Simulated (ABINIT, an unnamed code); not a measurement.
# MgTl (Pm-3m): from the cell to the phonon bands, part 2 of 3

How does MgTl (Pm-3m) vibrate, and is this structure a minimum?

ABINIT 10.8.3; DFT LDA, scalar-relativistic, plane waves, HGH norm-conserving pseudopotentials.

So far. Step 2 (Relaxing the cell and atoms): The volume changes by -7.0 % from the cell with which this run began. Step 4 (Zone-centre response): The acoustic modes at Γ come out as far as 0.2 cm⁻¹ from zero, where they should vanish, a small numerical error. The relaxed cell has a = 3.485 Å (conventional setting).

The database entry behind the starting cell differs from later determinations by our own check (0.1 to 0.3 % short, probably kX units), so it need not match the best structure at ambient conditions.

### Step 5. Phonons on a q mesh

Linear response treats each wavevector of the 2×2×2 mesh in the unit cell; the first-order potentials are kept for the electron-phonon matrix elements.

The input, dfpt_q.abi:

```
ndtset 3

# wavevectors
qpt1 0.5 0.0 0.0
qpt2 0.5 0.5 0.0
qpt3 0.5 0.5 0.5

# displacements
getwfk_filepath "gso_WFK"
getwfq_filepath "gso_WFK"
kptopt 3
nqpt 1
rfphon 1
rfatpol 1 2
rfdir 1 1 1
tolvrs 1.0d-10
prtwf 0
prtpot 1

# basis, mesh and filling
ecut 30.0
ixc 7
ngkpt 10 10 10
nshiftk 1
shiftk 0.0 0.0 0.0
istwfk *1
occopt 6
tsmear 0.01
nband 8
nstep 100
diemac 1000000.0
prtebands 0
prtgsr 0
useylm 1

# cell and atoms
acell 3*1.0 Angstrom
rprim 
    3.485161366 0.0 0.0
    0.0 3.485161366 0.0
    0.0 0.0 3.485161366
ntypat 2
znucl 12 81
natom 2
typat 1 2
xred 
    0.0 0.0 0.0
    0.5 0.5 0.5
pp_dirpath "./pseudo"
pseudos "Mg.hgh, Tl.hgh"
```

Command:

```sh
> OMP_NUM_THREADS=1 mpirun -n 4 abinit dfpt_q.abi > dfpt_q.log
```

Numbers of over 12 decimals in the logs are rounded to 6 here.

dfpt_q.abo, the main output file:

```text
[banners, grids, parts of the stress and lines that vanish by symmetry left out]
- input  file    -> dfpt_q.abi
- output file    -> dfpt_q.abo
- root for input  files -> dfpt_qi
[...]
DATASET    1 : space group Pm -3 m (#221); Bravais cP (primitive cubic)
[...]
nfft =       46656          nkpt =        1000
[...]
DATASET    2 : space group Pm -3 m (#221); Bravais cP (primitive cubic)
[...]
nfft =       46656          nkpt =        1000
[...]
DATASET    3 : space group Pm -3 m (#221); Bravais cP (primitive cubic)
[...]
nfft =       46656          nkpt =        1000
[...]
== DATASET  1 ==================================================================
[...]
cutoff_energies: {ecut:  30.0, pawecutdg:  -1.0, }
[...]
Exchange-correlation functional for the present dataset will be:
  LDA: Perdew-Wang 92 LSD fit to Ceperley-Alder data - ixc=7
[...]
Perturbation : displacement of atom   1   along direction   1
[...]
-ETOT  1   129.28824935142      1.137E+02 2.361E-01 1.325E+06
 ETOT  2   1.243565     -1.280E+02 8.172E-02 3.688E+02
 ETOT  3   1.180427     -6.314E-02 7.246E-04 2.954E+01
 ETOT  4   1.175754     -4.672E-03 1.039E-04 7.526E-02
 ETOT  5   1.175743     -1.162E-05 8.625E-07 4.694E-04
[...]
At SCF step    9       vres2   =  3.72E-12 < tolvrs=  1.00E-10 =>converged.
[...]
Perturbation : displacement of atom   1   along direction   2
[...]
-ETOT  1  0.904719     -5.894E+00 1.424E+00 7.249E+02
[...]
At SCF step    8       vres2   =  5.39E-12 < tolvrs=  1.00E-10 =>converged.
[...]
Perturbation : displacement of atom   2   along direction   1
[...]
-ETOT  1   285.74396899955      2.447E+02 4.020E-01 2.941E+06
[...]
At SCF step    9       vres2   =  6.57E-12 < tolvrs=  1.00E-10 =>converged.
[...]
Perturbation : displacement of atom   2   along direction   2
[...]
-ETOT  1   1.525233     -1.963E+01 1.052E-01 2.904E+03
[...]
At SCF step    8       vres2   =  2.53E-12 < tolvrs=  1.00E-10 =>converged.
[...]
Phonon wavevector (reduced coordinates) :  0.50000  0.00000  0.00000
 Phonon energies in Hartree :
[...]
Phonon frequencies in cm-1    :
-  5.004182E+01  5.004182E+01  6.634403E+01  1.403172E+02  1.403172E+02
-  1.716686E+02
[...]
== DATASET  2 ==================================================================
[...]
cutoff_energies: {ecut:  30.0, pawecutdg:  -1.0, }
[...]
Exchange-correlation functional for the present dataset will be:
  LDA: Perdew-Wang 92 LSD fit to Ceperley-Alder data - ixc=7
[...]
Perturbation : displacement of atom   1   along direction   1
[...]
-ETOT  1   10.813482832557     -5.532E-01 1.326E-01 5.847E+04
[...]
Perturbation : displacement of atom   1   along direction   3
[...]
-ETOT  1  0.953287     -5.536E+00 1.160E-01 3.892E+02
[...]
Perturbation : displacement of atom   2   along direction   1
[...]
-ETOT  1   29.748075277369     -1.680E+00 1.162E-01 1.730E+05
[...]
Perturbation : displacement of atom   2   along direction   3
[...]
-ETOT  1   1.429339     -1.902E+01 1.182E-01 1.317E+03
[...]
Phonon wavevector (reduced coordinates) :  0.50000  0.50000  0.00000
 Phonon energies in Hartree :
[...]
Phonon frequencies in cm-1    :
-  2.690819E+01  2.690819E+01  5.915436E+01  1.526707E+02  1.976374E+02
-  1.976374E+02
[...]
== DATASET  3 ==================================================================
[...]
cutoff_energies: {ecut:  30.0, pawecutdg:  -1.0, }
[...]
Exchange-correlation functional for the present dataset will be:
  LDA: Perdew-Wang 92 LSD fit to Ceperley-Alder data - ixc=7
[...]
Perturbation : displacement of atom   1   along direction   1
[...]
-ETOT  1   3.667911     -6.073E+00 1.327E-01 1.227E+04
[...]
At SCF step    8       vres2   =  6.53E-12 < tolvrs=  1.00E-10 =>converged.
[...]
Perturbation : displacement of atom   2   along direction   1
[...]
-ETOT  1   8.579901     -1.919E+01 1.080E-01 3.862E+04
[...]
ETOT  7  0.554170     -6.156E-11 5.167E-11 1.671E-09
 ETOT  8  0.554170     -2.345E-13 1.447E-12 5.527E-12
 At SCF step    8       vres2   =  5.53E-12 < tolvrs=  1.00E-10 =>converged.
[...]
Phonon wavevector (reduced coordinates) :  0.50000  0.50000  0.50000
 Phonon energies in Hartree :
[...]
Phonon frequencies in cm-1    :
-  4.064258E+01  4.064258E+01  4.064258E+01  1.550803E+02  1.550803E+02
-  1.550803E+02
[...]
strten2     0.0000000000E+00  0.0000000000E+00  0.0000000000E+00
           strten3     0.0000000000E+00  0.0000000000E+00  0.0000000000E+00
================================================================================
```

Numbers from this step:

- lowest mode on the q mesh (acoustic ones at the zone centre apart): 26.91 cm⁻¹

Frequencies (cm⁻¹) before the sum rule at the irreducible wavevectors but Γ, which is solved apart; negative means imaginary. Frequencies by wavevector:

```
q (fractions)  star  mode 1  mode 2  mode 3  mode 4  mode 5  mode 6
      0.5 0 0     3   50.04   50.04   66.34   140.3   140.3   171.7
    0.5 0.5 0     3   26.91   26.91   59.15   152.7   197.6   197.6
  0.5 0.5 0.5     1   40.64   40.64   40.64   155.1   155.1   155.1
```

### Step 6. Interpolated phonon bands

anaddb transforms the dynamical matrices to force constants and back along the path; points of the mesh come back as solved, but for the sum rule and, in polar crystals, the LO-TO term at Γ; the rest is interpolation.

The input, anaddb.abi:

```
ddb_filepath "all_DDB"
output_file "anaddb.abo"
outdata_prefix "anaddb"
ifcflag 1
ngqpt 2 2 2
nqshft 1
q1shft 0.0 0.0 0.0
asr 1
chneut 0
dipdip 0
dipquad 0
quadquad 0
enunit 0
eivec 0
nph1l 62
qph1l 
    0.0 0.0 0.0 1.0
    0.0 0.05 0.0 1.0
    0.0 0.1 0.0 1.0
    0.0 0.15 0.0 1.0
    0.0 0.2 0.0 1.0
    0.0 0.25 0.0 1.0
    0.0 0.3 0.0 1.0
    0.0 0.35 0.0 1.0
    0.0 0.4 0.0 1.0
    0.0 0.45 0.0 1.0
    0.0 0.5 0.0 1.0
    0.05 0.5 0.0 1.0
    0.1 0.5 0.0 1.0
    0.15 0.5 0.0 1.0
    0.2 0.5 0.0 1.0
    0.25 0.5 0.0 1.0
    0.3 0.5 0.0 1.0
    0.35 0.5 0.0 1.0
    0.4 0.5 0.0 1.0
    0.45 0.5 0.0 1.0
    0.5 0.5 0.0 1.0
    0.45 0.45 0.0 1.0
    0.4 0.4 0.0 1.0
    0.35 0.35 0.0 1.0
    0.3 0.3 0.0 1.0
    0.25 0.25 0.0 1.0
    0.2 0.2 0.0 1.0
    0.15 0.15 0.0 1.0
    0.1 0.1 0.0 1.0
    0.05 0.05 0.0 1.0
    0.0 0.0 0.0 1.0
    0.05 0.05 0.05 1.0
    0.1 0.1 0.1 1.0
    0.15 0.15 0.15 1.0
    0.2 0.2 0.2 1.0
    0.25 0.25 0.25 1.0
    0.3 0.3 0.3 1.0
    0.35 0.35 0.35 1.0
    0.4 0.4 0.4 1.0
    0.45 0.45 0.45 1.0
    0.5 0.5 0.5 1.0
    0.45 0.5 0.45 1.0
    0.4 0.5 0.4 1.0
    0.35 0.5 0.35 1.0
    0.3 0.5 0.3 1.0
    0.25 0.5 0.25 1.0
    0.2 0.5 0.2 1.0
    0.15 0.5 0.15 1.0
    0.1 0.5 0.1 1.0
    0.05 0.5 0.05 1.0
    0.0 0.5 0.0 1.0
    0.5 0.5 0.5 1.0
    0.5 0.5 0.45 1.0
    0.5 0.5 0.4 1.0
    0.5 0.5 0.35 1.0
    0.5 0.5 0.3 1.0
    0.5 0.5 0.25 1.0
    0.5 0.5 0.2 1.0
    0.5 0.5 0.15 1.0
    0.5 0.5 0.1 1.0
    0.5 0.5 0.05 1.0
    0.5 0.5 0.0 1.0
```

The input, mrgddb.in:

```
all_DDB
merged
4
dfpt_gammao_DDB
dfpt_qo_DS1_DDB
dfpt_qo_DS2_DDB
dfpt_qo_DS3_DDB
```

Command:

```sh
> mrgddb < mrgddb.in > mrgddb.log
> OMP_NUM_THREADS=1 anaddb anaddb.abi > anaddb.log
```

anaddb.abo, the main output file:

```text
[banners, grids, parts of the stress and lines that vanish by symmetry left out]
-outvars_anaddb: echo values of input variables ----------------------

 Flags :
[...]
Phonon wavevector (reduced coordinates) :  0.00000  0.00000  0.00000
 Phonon energies in Hartree :
[...]
Phonon frequencies in cm-1    :
-  0.000000E+00  0.000000E+00  0.000000E+00  1.607732E+02  1.607732E+02
-  1.607732E+02
[...]
Phonon wavevector (reduced coordinates) :  0.00000  0.05000  0.00000
 Phonon energies in Hartree :
[...]
Phonon frequencies in cm-1    :
-  6.793936E+00  6.793936E+00  1.061658E+01  1.603510E+02  1.603510E+02
-  1.610331E+02
[...]
Phonon wavevector (reduced coordinates) :  0.00000  0.10000  0.00000
 Phonon energies in Hartree :
[...]
Phonon frequencies in cm-1    :
-  1.353349E+01  1.353349E+01  2.093901E+01  1.591097E+02  1.591097E+02
-  1.617894E+02
[...]
Phonon wavevector (reduced coordinates) :  0.00000  0.15000  0.00000
 Phonon energies in Hartree :
[...]
Phonon frequencies in cm-1    :
-  2.015262E+01  2.015262E+01  3.068679E+01  1.571262E+02  1.571262E+02
-  1.629728E+02
[...]
Phonon wavevector (reduced coordinates) :  0.00000  0.20000  0.00000
 Phonon energies in Hartree :
[...]
Phonon frequencies in cm-1    :
-  2.656141E+01  2.656141E+01  3.960539E+01  1.545312E+02  1.545312E+02
-  1.644738E+02
[...]
Phonon wavevector (reduced coordinates) :  0.00000  0.25000  0.00000
 Phonon energies in Hartree :
[...]
Phonon frequencies in cm-1    :
-  3.263297E+01  3.263297E+01  4.747614E+01  1.515118E+02  1.515118E+02
-  1.661505E+02
  Phonon wavevector (reduced coordinates) :  0.00000  0.30000  0.00000
 Phonon energies in Hartree :
[...]
Phonon frequencies in cm-1    :
-  3.819061E+01  3.819061E+01  5.412212E+01  1.483157E+02  1.483157E+02
-  1.678408E+02
  Phonon wavevector (reduced coordinates) :  0.00000  0.35000  0.00000
 Phonon energies in Hartree :
[...]
Phonon frequencies in cm-1    :
-  4.299916E+01  4.299916E+01  5.940947E+01  1.452506E+02  1.452506E+02
-  1.693773E+02
  Phonon wavevector (reduced coordinates) :  0.00000  0.40000  0.00000
 Phonon energies in Hartree :
[...]
Phonon frequencies in cm-1    :
-  4.677066E+01  4.677066E+01  6.324431E+01  1.426706E+02  1.426706E+02
-  1.706045E+02
  Phonon wavevector (reduced coordinates) :  0.00000  0.45000  0.00000
 Phonon energies in Hartree :
[...]
Phonon frequencies in cm-1    :
-  4.920028E+01  4.920028E+01  6.556677E+01  1.409333E+02  1.409333E+02
-  1.713960E+02
  Phonon wavevector (reduced coordinates) :  0.00000  0.50000  0.00000
 Phonon energies in Hartree :
[...]
Phonon frequencies in cm-1    :
-  5.004222E+01  5.004222E+01  6.634433E+01  1.403182E+02  1.403182E+02
-  1.716694E+02
  Phonon wavevector (reduced coordinates) :  0.05000  0.50000  0.00000
 Phonon energies in Hartree :
[...]
Phonon frequencies in cm-1    :
-  4.932818E+01  5.028493E+01  6.467882E+01  1.406335E+02  1.424482E+02
-  1.724310E+02
  Phonon wavevector (reduced coordinates) :  0.10000  0.50000  0.00000
 Phonon energies in Hartree :
[...]
Phonon frequencies in cm-1    :
-  4.730982E+01  5.098277E+01  6.030176E+01  1.415444E+02  1.481659E+02
-  1.745915E+02
  Phonon wavevector (reduced coordinates) :  0.15000  0.50000  0.00000
 Phonon energies in Hartree :
[...]
Phonon frequencies in cm-1    :
-  4.431329E+01  5.205105E+01  5.445800E+01  1.429517E+02  1.560762E+02
-  1.778221E+02
[...]
Phonon wavevector (reduced coordinates) :  0.40000  0.50000  0.40000
 Phonon energies in Hartree :
[...]
Phonon frequencies in cm-1    :
-  3.238666E+01  3.428787E+01  4.628649E+01  1.576055E+02  1.612056E+02
-  1.642541E+02
  Phonon wavevector (reduced coordinates) :  0.35000  0.50000  0.35000
 Phonon energies in Hartree :
[...]
Phonon frequencies in cm-1    :
-  2.636061E+01  2.994302E+01  5.101679E+01  1.594853E+02  1.659288E+02
-  1.719658E+02
  Phonon wavevector (reduced coordinates) :  0.30000  0.50000  0.30000
 Phonon energies in Hartree :
[...]
Phonon frequencies in cm-1    :
-  2.346496E+01  2.855139E+01  5.493277E+01  1.603129E+02  1.689900E+02
-  1.784396E+02
  Phonon wavevector (reduced coordinates) :  0.25000  0.50000  0.25000
 Phonon energies in Hartree :
[...]
Phonon frequencies in cm-1    :
-  2.523091E+01  3.138844E+01  5.711745E+01  1.592472E+02  1.690707E+02
-  1.822122E+02
  Phonon wavevector (reduced coordinates) :  0.20000  0.50000  0.20000
 Phonon energies in Hartree :
[...]
Phonon frequencies in cm-1    :
-  3.034526E+01  3.770176E+01  5.728005E+01  1.560532E+02  1.656909E+02
-  1.827807E+02
  Phonon wavevector (reduced coordinates) :  0.15000  0.50000  0.15000
 Phonon energies in Hartree :
[...]
Phonon frequencies in cm-1    :
-  3.686496E+01  4.614242E+01  5.571104E+01  1.512357E+02  1.592255E+02
-  1.805409E+02
[...]
Phonon wavevector (reduced coordinates) :  0.50000  0.50000  0.05000
 Phonon energies in Hartree :
[...]
Phonon frequencies in cm-1    :
-  2.671600E+01  2.671600E+01  5.877133E+01  1.527311E+02  1.967906E+02
-  1.967906E+02
  Phonon wavevector (reduced coordinates) :  0.50000  0.50000  0.00000
 Phonon energies in Hartree :
[...]
Phonon frequencies in cm-1    :
-  2.690946E+01  2.690946E+01  5.915470E+01  1.526716E+02  1.976380E+02
-  1.976380E+02
-
```

Read from the output:

* lowest frequency on the path: -14.66 cm⁻¹

Anaddb. The phonon branches at the labelled points (cm⁻¹):

```
    point  branch 1  branch 2  branch 3  branch 4  branch 5  branch 6
        Γ         0         0         0       161       161       161
        X        50        50        66       140       140       172
        M        27        27        59       153       198       198
        Γ         0         0         0       161       161       161
        R        41        41        41       155       155       155
        X        50        50        66       140       140       172
jump to R        41        41        41       155       155       155
        M        27        27        59       153       198       198
```

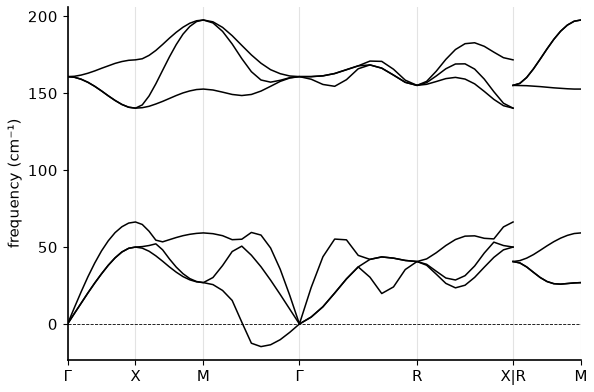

Phonon branches along the path.

The path dips to 15i cm⁻¹ between the solved wavevectors, whose modes are all real, so the dip may come from the interpolation.

### Step 7. Density of states

Sums over the zone need many more wavevectors than were solved, so the interpolation is sampled on a dense mesh.

The input, anaddb.abi:

```
ddb_filepath "all_DDB"
output_file "anaddb.abo"
outdata_prefix "anaddb"
ifcflag 1
ngqpt 2 2 2
nqshft 1
q1shft 0.0 0.0 0.0
asr 1
chneut 0
dipdip 0
dipquad 0
quadquad 0
prtdos 2
ng2qpt 13 13 13
dosdeltae 4.5563e-06
ntemper 11
temperinc 100.0
tempermin 0.0
```

Command:

```sh
> OMP_NUM_THREADS=1 anaddb anaddb.abi > anaddb.log
```

anaddb.abo, the main output file:

```text
-outvars_anaddb: echo values of input variables ----------------------

 Flags :
     ifcflag         1
 Miscellaneous information :
         asr         1
      chneut         0
 Interatomic Force Constants Inputs :
      dipdip         0
     dipquad         0
    quadquad         0
      ifcana         0
      ifcout         0
 Description of grid 1 :
        brav         1
       ngqpt         2         2         2
      nqshft         1
      q1shft
                     0.00000000E+00  0.00000000E+00  0.00000000E+00
 Phonon DOS information :
   dosdeltae  4.55630000E-06
    dossmear  4.55633525E-06
 Description of grid 2 (Fourier interp. or BZ sampling):
      ng2qpt        13        13        13
      ngrids         4
      q2shft         0.00000000E+00  0.00000000E+00  0.00000000E+00

================================================================================

 read the DDB information and perform some checks

  ==== Info on the Cryst% object ====
 Real(R)+Recip(G) space primitive vectors, cartesian coordinates (Bohr,Bohr^-1):
 R(1)=  6.5860005  0.0000000  0.0000000  G(1)=  0.1518372  0.0000000  0.0000000
 R(2)=  0.0000000  6.5860005  0.0000000  G(2)=  0.0000000  0.1518372  0.0000000
 R(3)=  0.0000000  0.0000000  6.5860005  G(3)=  0.0000000  0.0000000  0.1518372
 Unit cell volume ucvol=  2.8567042E+02 bohr^3
 Angles (23,13,12)=  9.00000000E+01  9.00000000E+01  9.00000000E+01 degrees
 Time-reversal symmetry is present
 Reduced atomic positions [iatom, xred, symbol]:
    1)    0.0000000  0.0000000  0.0000000  Mg
    2)    0.5000000  0.5000000  0.5000000  Tl

 DDB file with 4 blocks has been read.

================================================================================

 Calculation of the interatomic forces

       Homogeneous q point set in the B.Z.
 Grid q points  :        8
  1)   0.00000000E+00  0.00000000E+00  0.00000000E+00
  2)   5.00000000E-01  0.00000000E+00  0.00000000E+00
  3)   0.00000000E+00  5.00000000E-01  0.00000000E+00
  4)   5.00000000E-01  5.00000000E-01  0.00000000E+00
  5)   0.00000000E+00  0.00000000E+00  5.00000000E-01
  6)   5.00000000E-01  0.00000000E+00  5.00000000E-01
  7)   0.00000000E+00  5.00000000E-01  5.00000000E-01
  8)   5.00000000E-01  5.00000000E-01  5.00000000E-01

 The interatomic forces have been obtained

================================================================================

 Calculation of phonon density of states

 Average speed of sound partial sums:     0.6098899280E-03 (at units)
-                                   =           1.3343 [km/s]

 Debye frequency from partial sums:     0.3609497078E-03 (Ha)
-                                 =     0.2374934989E+01 (THz)
-Debye temperature from partial sums:     0.1139789029E+03 (K)

 Average speed of sound:     0.7901079678E-04 (at units)
-                      =           0.1729 [km/s]

 Debye frequency from DOS:     0.4676077224E-04 (Ha)
-                        =     0.3076711012E+00 (THz)
-Debye temperature from DOS:     0.1476588401E+02 (K)

-
```

Read from the output:

```yaml
share_of_modes_beyond_3i_cm_minus1_on_the_dense_interpolated_mesh: 0.0033
```

The phonon density of states has structure finer than the step of the table below, so its rows give means over 20 cm⁻¹, whole bins alone (the curve runs from -30 to 228 cm⁻¹). Peaks (cm⁻¹: height): 26.0: 0.178, 55.0: 0.157, 153.0: 0.100, 172.0: 0.0739.

Tetrahedra. Table of phonon density of states by wavenumber; means over each step:

```
wavenumber (cm⁻¹)  phonon density of states (1/cm⁻¹/cell)
              -20                                  8.4e-5
                0                                 0.00509
               20                                  0.0439
               40                                  0.0567
               60                                  0.0458
               80                                       0
              100                                       0
              120                                       0
              140                                  0.0154
              160                                  0.0720
              180                                  0.0573
              200                                 0.00478
```

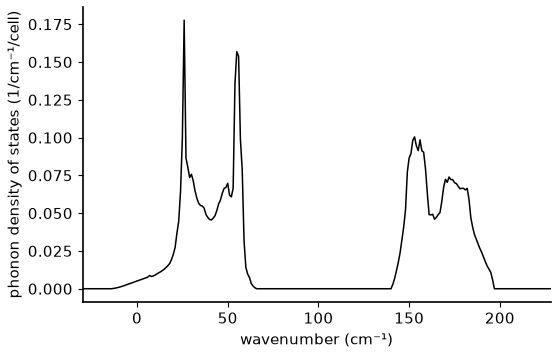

Phonon density of states against wavenumber.

(Continued in part 3 of 3.)

[Host names and launcher messages were left out of these logs when they were recorded.]

[Logs are printed without paths, hosts, clocks, repeated set-up lines and the standing remarks that a program may print on its own settings, such as how far it seeks lower states.]

[Hosts, paths, dates, database ids (printed as entryN), source tags and the programs' standing remarks are cut or masked in the printed files.]
